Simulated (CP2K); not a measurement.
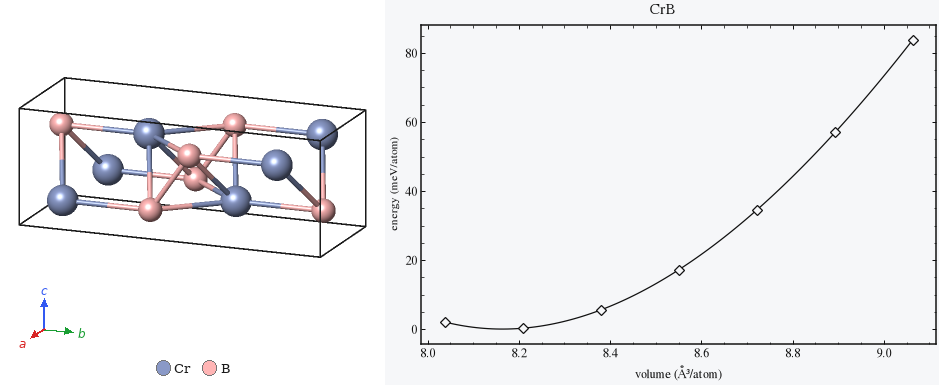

The picture above shows the energy against volume for CrB, space group Cmcm (No. 63). The conventional cell is drawn beside the plot.

The given structure:
```yaml
crystal:
  lattice:
    - [4.20009, 0.00000, 0.00000]
    - [-3.15072, 2.77737, 0.00000]
    - [0.00000, 0.00000, 2.93200]
  atoms:
    - { symbol: Cr, position: [0.14450, 0.85550, 0.25000] }
    - { symbol: Cr, position: [0.85550, 0.14450, 0.75000] }
    - { symbol: B, position: [0.43500, 0.56500, 0.25000] }
    - { symbol: B, position: [0.56500, 0.43500, 0.75000] }
```

Method: DFT in Gaussian orbitals with a plane-wave density, collinear spins; energies at scaled volumes of the given cell, shape and fractions fixed, counted from the fit's minimum, third-order Birch-Murnaghan fit (CP2K 2026.2). Level: PBEsol, collinear spin.

- k mesh: 10×10×9
- occupations: Fermi–Dirac
- smearing width: 0.05 eV
- potentials: GTH PBE with UZH TZVP basis (short range sets on d metals)
- density cutoff: 6803 eV
- program settings: ngrids 5, basis sets Cr TZVP-MOLOPT-SR-GTH-q14, basis sets B TZVP-MOLOPT-PBE-GTH-q3, cutoff ry 500 Ry, rel cutoff ry 60 Ry

From this curve and the settings, what does the calculation give for the pressure at the same points?

The pressure falls from 5.20 GPa at volume 8.0376 Å³/atom to −27.37 GPa at 9.0636 Å³/atom, and changes sign near 8.17 Å³/atom.

```tsv
volume (Å³/atom)	pressure (GPa)
8.0376	5.20
8.2086	-1.77
8.3796	-8.03
8.5506	-13.66
8.7216	-18.73
8.8926	-23.28
9.0636	-27.37
```

Keep in mind: shape and atomic fractions are frozen while scaling, which makes layered, chain and framework solids too stiff.

Time and hardware: the PBEsol equation of state behind this (4 atoms in its input) needed 16 min of wall time on 3 threads of Arm Neoverse V2. The host was shared, so the time is rough.
